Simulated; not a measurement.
# YB6 (Pm-3m): phonons up a ladder of methods

Which level is worth its cost for the vibrations of YB6 (Pm-3m)?

Method: DFT PBEsol, scalar-relativistic, plane waves, PAW, in the first sound run; inputs show where later runs differ.

The database entry behind the starting cell differs from later determinations by our own check (about 0.3 % long, ideal inner coordinate), so it need not match the best structure at ambient conditions.

### 1. Set-up

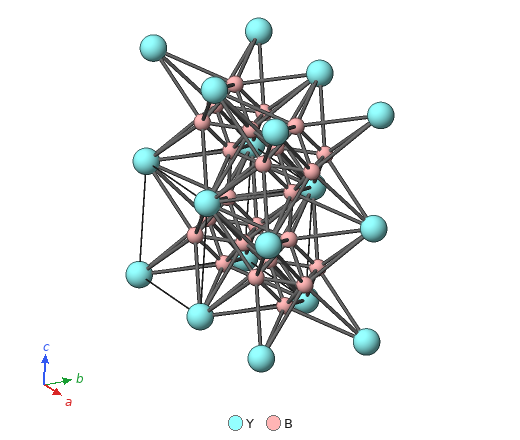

Start, viewed slightly off an axis; yttrium teal, boron pink. 2×1×2 cells are drawn. Some periodic images of atoms are drawn too.

### 2. Coarse relaxation

The start is far from rest, so a relaxation with loose tolerances brings it close first.

The input, input.yaml:

```yaml
crystal:
  lattice:
    - [4.113, 0.0, 0.0]
    - [0.0, 4.113, 0.0]
    - [0.0, 0.0, 4.113]
  atoms:
    - { symbol: "Y", position: [0.0, 0.0, 0.0] }
    - { symbol: B, position: [0.207, 0.5, 0.5] }
    - { symbol: B, position: [0.5, 0.207, 0.5] }
    - { symbol: B, position: [0.793, 0.5, 0.5] }
    - { symbol: B, position: [0.5, 0.793, 0.5] }
    - { symbol: B, position: [0.5, 0.5, 0.207] }
    - { symbol: B, position: [0.5, 0.5, 0.793] }
kpoints:
  mp_grid: { grid: [6, 6, 6] }
hamiltonian:
  xc: pbesol
scf:
  occupations: { method: gaussian, width: 0.1 }
output:
  forces: true
  stress: true
  eigenvalues: true
relax:
  adjacent_minimum: "off"
  f_tol: 0.05
  max_steps: 80
  cell: { stress_tol: 0.5 }
```

Launch:

```console
$ dft run input.yaml --threads 4 --pin off --max-ram 16384MiB --backend cpu --events-out ev --progress --plain --runs-dir out
```

Numbers of over 12 decimals in the logs are rounded to 6 here.

The log of the run:

```text
The last accepted step is kept in <dir> (removed where the run ends without a failure and the disk answers)
Engine: dft, aarch64-unknown-linux-gnu
Pseudopotentials: kind: paw
Pseudopotential: Y, paw, valence charge 11, recommended cutoff 420 eV (normal), Y.paw
Pseudopotential: B, paw, valence charge 3, recommended cutoff 420 eV (normal), B.paw
Functional definition: PBEsol
  exchange = pbesol_x
[...]
- [4.076431, 0, 0]
    - [0, 4.076431, 0.0]
    - [0, 0.0, 4.076431]
  atoms:
    - { symbol: Y, position: [1.0242888087112546e-18, 6.625397510391029e-19, 6.025228286536795e-19] }
    - { symbol: B, position: [0.198911, 0.5, 0.5] }
    - { symbol: B, position: [0.5, 0.198911, 0.5] }
    - { symbol: B, position: [0.801089, 0.5, 0.5] }
    - { symbol: B, position: [0.5, 0.801089, 0.5] }
    - { symbol: B, position: [0.5, 0.5, 0.198911] }
    - { symbol: B, position: [0.5, 0.5, 0.801089] }
[key lines of the parts left out:]
SCF converged after 3 iterations
Free energy (F): -4713.882020 eV
Fermi energy:    11.649298 eV
P = ⅓ Tr σ = -0.0800 GPa (-0.800 kbar)
```

It took 3.4 s on 4 threads of Arm Neoverse V1, shared host; peak memory 0.37 GiB; 11 s of CPU time.

Step by step:

```csv
step,energy less that of the first step (eV),largest force component (eV/Å),pressure (GPa),volume (Å³)
1,0.0000,2.1727,-1.96,69.58
2,-0.1994,0.9831,1.68,67.43
3,-0.2381,0.0224,0.98,67.37
4,-0.2386,0.0053,-0.02,67.74
5*,-0.2362,0.0059,-0.08,67.74
```

Relaxation steps marked * repeat the geometry before them on a plane-wave basis chosen anew for their cell, so energy and pressure can jump there.

The run keeps the 48 symmetry operations that it works with, so distortions that break them were not tested.

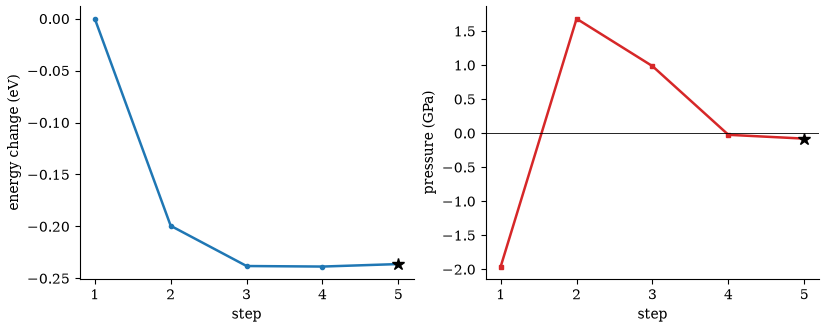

Energy and pressure along the relaxation. Stars mark steps on a basis chosen anew.

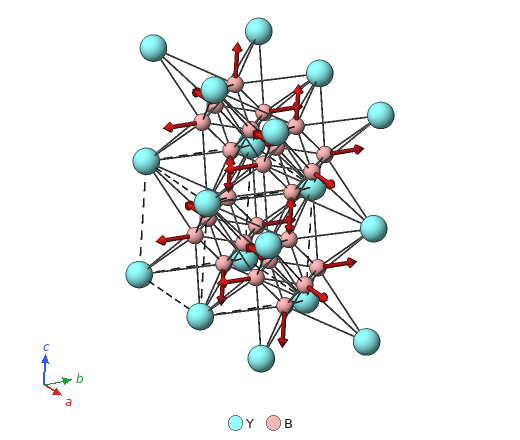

Displacements in the relaxation, exaggerated, measured against the changing cell; the longest in the cell stands for 0.03 Å. 2×1×2 cells are drawn. Some periodic images of atoms are drawn too.

```csv
"conventional cell, symmetrised",before,after,change
a (Å),4.113,4.076,-0.9 %
b (Å),4.113,4.076,-0.9 %
c (Å),4.113,4.076,-0.9 %
volume (Å³/atom),9.94,9.68,-2.6 %
```

The atoms that moved most (Å, as changes of fractional coordinates times the final cell):

```csv
atom,dx,dy,dz,length
B2,-0.033,0.000,0.000,0.033
B3,0.000,-0.033,0.000,0.033
B4,0.033,0.000,0.000,0.033
B5,0.000,0.033,0.000,0.033
B7,0.000,0.000,0.033,0.033
B6,0.000,0.000,-0.033,0.033
```

The relaxed structure:

```
Y B
1.0
     4.07643    0.00000    0.00000
     0.00000    4.07643    0.00000
     0.00000    0.00000    4.07643
Y B
1 6
Direct
  0.00000 0.00000 0.00000
  0.19891 0.50000 0.50000
  0.50000 0.19891 0.50000
  0.80109 0.50000 0.50000
  0.50000 0.80109 0.50000
  0.50000 0.50000 0.19891
  0.50000 0.50000 0.80109
```

Numbers from this step:

```yaml
pressure: -0.07997 GPa
volume_per_atom: 9.677 Å³
gap_on_the_k_mesh: 0 eV
```

In this step the volume went from 9.94 to 9.68 Å³/atom.

### 3. Relaxation

Harmonic phonons are second derivatives at a point where the forces vanish, and they are wanted at zero stress, so atoms and cell are relaxed first.

The input, input.yaml:

```yaml
crystal:
  lattice:
    - [4.0764313952, 0.0, 0.0]
    - [0.0, 4.0764313952, 0.0]
    - [0.0, 0.0, 4.0764313952]
  atoms:
    - { symbol: "Y", position: [0.0, 0.0, 0.0] }
    - { symbol: B, position: [0.1989111067, 0.5, 0.5] }
    - { symbol: B, position: [0.5, 0.1989111067, 0.5] }
    - { symbol: B, position: [0.8010888933, 0.5, 0.5] }
    - { symbol: B, position: [0.5, 0.8010888933, 0.5] }
    - { symbol: B, position: [0.5, 0.5, 0.1989111067] }
    - { symbol: B, position: [0.5, 0.5, 0.8010888933] }
kpoints:
  mp_grid: { grid: [10, 10, 10] }
hamiltonian:
  xc: pbesol
scf:
  occupations: { method: gaussian, width: 0.1 }
output:
  forces: true
  stress: true
  eigenvalues: true
  write_density: true
  write_potential: true
  elf: true
  volumetric_format: npy
relax:
  adjacent_minimum: "off"
  f_tol: 0.005
  max_steps: 80
  cell: { stress_tol: 0.05 }
```

The log of the run:

```text
[...]
Crystal: 7 atoms, lattice volume = 67.739 Å³
Basis set: ecut = 420 eV, 1357 PW (Γ), exchange–correlation on 60×60×60 points (8 copies of the dense FFT grid, shifted against one another)
Bands: 22, of which v1, the nominal top of the filled ones, is band 15 counted from 1 (14 counted from 0)
Symmetry: 48 space group operations
[...]
k-points: 56 of 1000
[...]
SCF iter   1: F=—  HF=-4713.904883 eV  |F-HF|=—  |Δ(HF+E_count)|=         —  Δρ=5.24e-3  dr2=4.27e-2  ethr=1.77e-3  ⟨swp⟩=6.1  Hψ=6164  notcnv=0
[...]
SCF iter   6: F=-4713.892542 eV  HF=-4713.892542 eV  |F-HF|=5.33e-10  |Δ(HF+E_count)|=   1.46e-7  Δρ=4.59e-6  dr2=1.44e-8  ethr=3.45e-10  ⟨swp⟩=12.7  Hψ=8226  notcnv=0
SCF 1 converged in 6 iterations: F = -4713.892542 eV  dr2 = 1.44e-8
[...]
relax step   1: F+E_penalty+E_count = -4713.89254245 eV  Δ(F+E_penalty+E_count) = +0.000e0 eV  max|allowed force component| = 2.891e-2 eV/Å  Δτ_max = 0.0000 Å  P = -0.101 GPa  Ω = 67.739 Å³  (6 SCF iters, dr2 threshold 1.00e-7 eV, accepted)
Crystal: 7 atoms, lattice volume = 67.700 Å³
[...]
SCF iter   3: F=-4713.892649 eV  HF=-4713.892649 eV  |F-HF|=8.60e-9  |Δ(HF+E_count)|=   1.57e-6  Δρ=6.28e-6  dr2=2.98e-8  ethr=1.80e-10  ⟨swp⟩=7.1  Hψ=7420  notcnv=0
SCF 2 converged in 3 iterations: F = -4713.892649 eV  dr2 = 2.98e-8
relax step   2: F+E_penalty+E_count = -4713.89264942 eV  Δ(F+E_penalty+E_count) = -1.070e-4 eV  max|allowed force component| = 1.164e-2 eV/Å  Δτ_max = 0.0003 Å  P = -0.011 GPa  Ω = 67.700 Å³  energy of the carried Pulay correction = +6.163e-5 eV  (3 SCF iters, dr2 threshold 5.22e-8 eV, accepted)
Crystal: 7 atoms, lattice volume = 67.690 Å³
[...]
SCF iter   3: F=-4713.892672 eV  HF=-4713.892672 eV  |F-HF|=2.04e-9  |Δ(HF+E_count)|=   3.45e-7  Δρ=2.87e-6  dr2=6.43e-9  ethr=2.92e-11  ⟨swp⟩=6.6  Hψ=7004  notcnv=0
SCF 3 converged in 3 iterations: F = -4713.892672 eV  dr2 = 6.43e-9
relax step   3: F+E_penalty+E_count = -4713.89267161 eV  Δ(F+E_penalty+E_count) = -2.219e-5 eV  max|allowed force component| = 1.510e-3 eV/Å  Δτ_max = 0.0001 Å  P = +0.010 GPa  Ω = 67.690 Å³  energy of the carried Pulay correction = +7.802e-5 eV  (3 SCF iters, dr2 threshold 8.46e-9 eV, accepted)
[...]
SCF iter   3: F=-4713.892620 eV  HF=-4713.892620 eV  |F-HF|=4.55e-12  |Δ(HF+E_count)|=  1.00e-10  Δρ=3.01e-7  dr2=6.00e-11  ethr=1.00e-12  ⟨swp⟩=6.1  Hψ=6879  notcnv=0
SCF 4 converged in 3 iterations: F = -4713.892620 eV  dr2 = 6.00e-11
relax step   4: F+E_penalty+E_count = -4713.89261986 eV  Δ(F+E_penalty+E_count) = +5.176e-5 eV  max|allowed force component| = 1.605e-3 eV/Å  Δτ_max = 0.0000 Å  P = +0.008 GPa  Ω = 67.690 Å³  stress off target by 8.49e-3 GPa  SCF on the basis re-selected at this cell (its energy is not comparable with the rows above)  (3 SCF iters)
[...]
SCF converged after 3 iterations
Free energy (F): -4713.892620 eV
[...]
Internal energy: -4713.887419 eV  (E = F + TS)
E sigma→0 (E₀):  -4713.890019 eV
Entropy (-TS):   -0.005201 eV (-0.743 meV/atom)
Fermi energy:    11.612853 eV
[...]
--- Forces (eV/Å), atoms counted from 1 ---
  atom   1  Y      0.00000000     0.00000000    -0.00000000
  atom   2  B     -0.00160476    -0.00000000    -0.00000000
  atom   3  B     -0.00000000    -0.00160476    -0.00000000
  atom   4  B      0.00160476     0.00000000    -0.00000000
  atom   5  B      0.00000000     0.00160476     0.00000000
  atom   6  B      0.00000000    -0.00000000    -0.00160476
  atom   7  B     -0.00000000     0.00000000     0.00160476
  max |Σ_I F_I| component: 2.41e-17 eV/Å
--- Stress (GPa, compression-positive) ---
        0.008491       0.000000      -0.000000
        0.000000       0.008491       0.000000
       -0.000000       0.000000       0.008491
  P = ⅓ Tr σ = 0.0085 GPa (0.085 kbar)
--- Band table (eV; the first three rows and the last of 56) ---
  k-point 0: bands = [... 11 lower, 9.6264, 9.6264, 9.6264, 12.6386, 12.6386, 12.7196, 12.7196, 12.7196, ... 3 higher]
  k-point 1: bands = [... 11 lower, 9.3289, 9.3289, 9.6757, 11.5500, 12.7326, 13.1015, 13.1015, 13.8716, ... 3 higher]
  k-point 2: bands = [... 11 lower, 8.7433, 8.7433, 9.8149, 10.5453, 12.9977, 13.5030, 13.5030, 14.1717, ... 3 higher]
  k-point 55: bands = [... 11 lower, 9.0717, 9.0717, 9.0717, 14.2720, 14.5028, 14.5028, 14.8208, 14.8208, ... 3 higher]
--- Relaxed structure (3 steps of the walk, 3 accepted, 1 SCFs on fresh bases) ---
[...]
cell:  # Å, volume = 67.6900 Å³
    - [4.075444, 0, 0.0]
    - [0, 4.075444, 0]
    - [0.0, 0, 4.075444]
  atoms:
    - { symbol: Y, position: [0, 0, 0] }
    - { symbol: B, position: [0.198811, 0.5, 0.5] }
    - { symbol: B, position: [0.5, 0.198811, 0.5] }
    - { symbol: B, position: [0.801189, 0.5, 0.5] }
    - { symbol: B, position: [0.5, 0.801189, 0.5] }
    - { symbol: B, position: [0.5, 0.5, 0.198811] }
    - { symbol: B, position: [0.5, 0.5, 0.801189] }
```

Elapsed: 6.7 s, on 4 threads; peak memory 0.42 GiB; 25 s of CPU time.

Little changed from the start: no atom moved by 0.005 Å and no cell edge by 0.1 %.

This step gave:

```yaml
pressure: 0.008491 GPa
volume_per_atom: 9.670 Å³
```

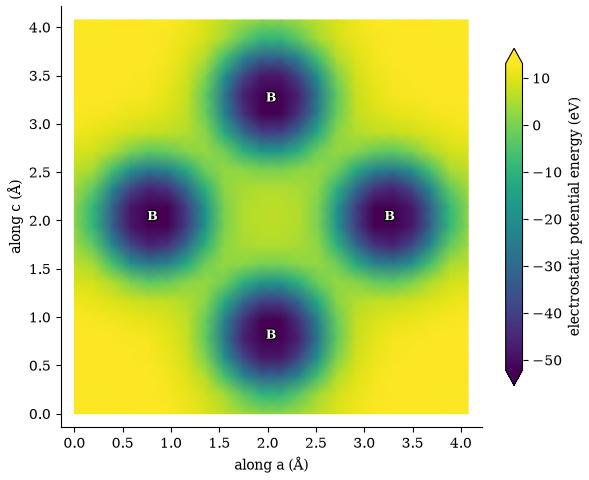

Electrostatic potential energy in the ac plane at fractional y = 0.500, with atoms of B within 0.2 Å of it. With pseudopotentials it is smooth inside the atoms' cores, unlike the true potential.

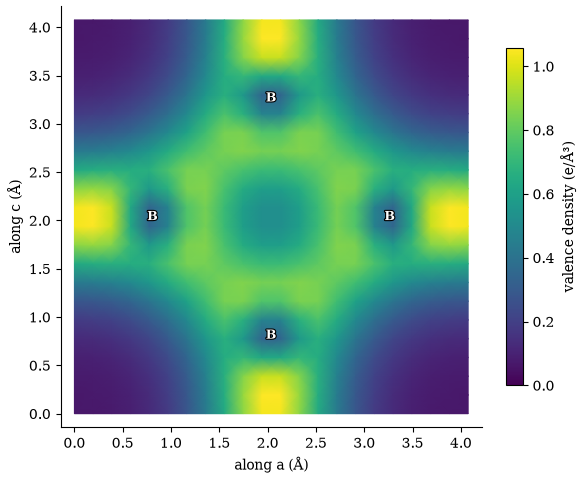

Valence density in the ac plane at fractional y = 0.500, with atoms of B within 0.2 Å of it. It is the smooth field of the valence electrons, not physical close to the nuclei.

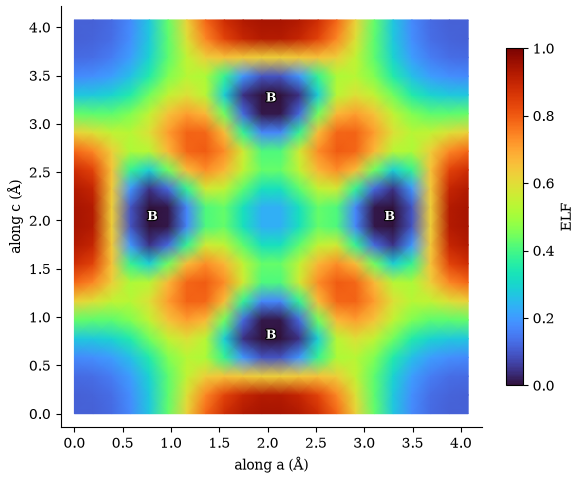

ELF in the ac plane at fractional y = 0.500, with atoms of B within 0.2 Å of it. It is the smooth field of the valence electrons, not physical close to the nuclei.

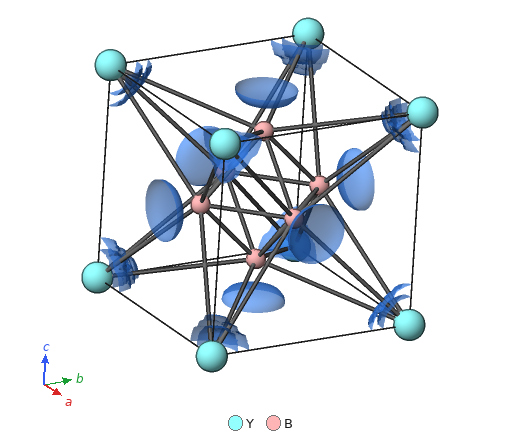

Surface of ELF = 0.85.

In this step the volume went from 9.68 to 9.67 Å³/atom.

### 4. Tight relaxation

Phonons need a cell at rest on their own settings, so the relaxation is repeated with tight tolerances on forces and stress, using the mesh and the filling of the phonon run that follows.

The input, input.yaml:

```yaml
crystal:
  lattice:
    - [4.0754436935, 0.0, 0.0]
    - [0.0, 4.0754436935, 0.0]
    - [0.0, 0.0, 4.0754436935]
  atoms:
    - { symbol: "Y", position: [0.0, 0.0, 0.0] }
    - { symbol: B, position: [0.1988113177, 0.5, 0.5] }
    - { symbol: B, position: [0.5, 0.1988113177, 0.5] }
    - { symbol: B, position: [0.8011886823, 0.5, 0.5] }
    - { symbol: B, position: [0.5, 0.8011886823, 0.5] }
    - { symbol: B, position: [0.5, 0.5, 0.1988113177] }
    - { symbol: B, position: [0.5, 0.5, 0.8011886823] }
kpoints:
  mp_grid: { grid: [12, 12, 12] }
hamiltonian:
  xc: pbesol
scf:
  occupations: { method: methfessel_paxton, width: 0.2 }
output:
  forces: true
  stress: true
  eigenvalues: true
relax:
  adjacent_minimum: "off"
  f_tol: 0.001
  max_steps: 60
  cell: { stress_tol: 0.01 }
```

The log of the run:

```text
[...]
Crystal: 7 atoms, lattice volume = 67.690 Å³
Basis set: ecut = 420 eV, 1357 PW (Γ), exchange–correlation on 60×60×60 points (8 copies of the dense FFT grid, shifted against one another)
Bands: 22, of which v1, the nominal top of the filled ones, is band 15 counted from 1 (14 counted from 0)
Symmetry: 48 space group operations
[...]
k-points: 84 of 1728
[...]
cell:  # Å, volume = 67.6943 Å³
    - [4.075530, 0.0, 0.0]
    - [0.0, 4.075530, 0.0]
    - [0.0, 0.0, 4.075530]
  atoms:
    - { symbol: Y, position: [0, 0, 0] }
    - { symbol: B, position: [0.198799, 0.5, 0.5] }
    - { symbol: B, position: [0.5, 0.198799, 0.5] }
    - { symbol: B, position: [0.801201, 0.5, 0.5] }
    - { symbol: B, position: [0.5, 0.801201, 0.5] }
    - { symbol: B, position: [0.5, 0.5, 0.198799] }
    - { symbol: B, position: [0.5, 0.5, 0.801201] }
[key lines of the parts left out:]
SCF converged after 4 iterations
Free energy (F): -4713.889623 eV
Fermi energy:    11.669383 eV
P = ⅓ Tr σ = -0.0007 GPa (-0.007 kbar)
```

Wall time 7.9 s (4 threads); peak memory 0.44 GiB.

Little changed from the start: no atom moved by 0.005 Å and no cell edge by 0.1 %.

This step gave:

```
pressure        : -7.01e-4 GPa
volume per atom : 9.671 Å³
```

The largest force component left is 0.063 meV/Å and the pressure is -0.001 GPa, within the tolerances set. The cell now holds 9.67 Å³/atom.

(Part 1 of 2 ends here.)

[Logs are printed without paths, hosts, clocks, repeated set-up lines and the standing remarks that a program may print on its own settings, such as how far it seeks lower states.]

[Hosts, paths, dates, database ids (printed as entryN), source tags and the programs' standing remarks are cut or masked in the printed files.]
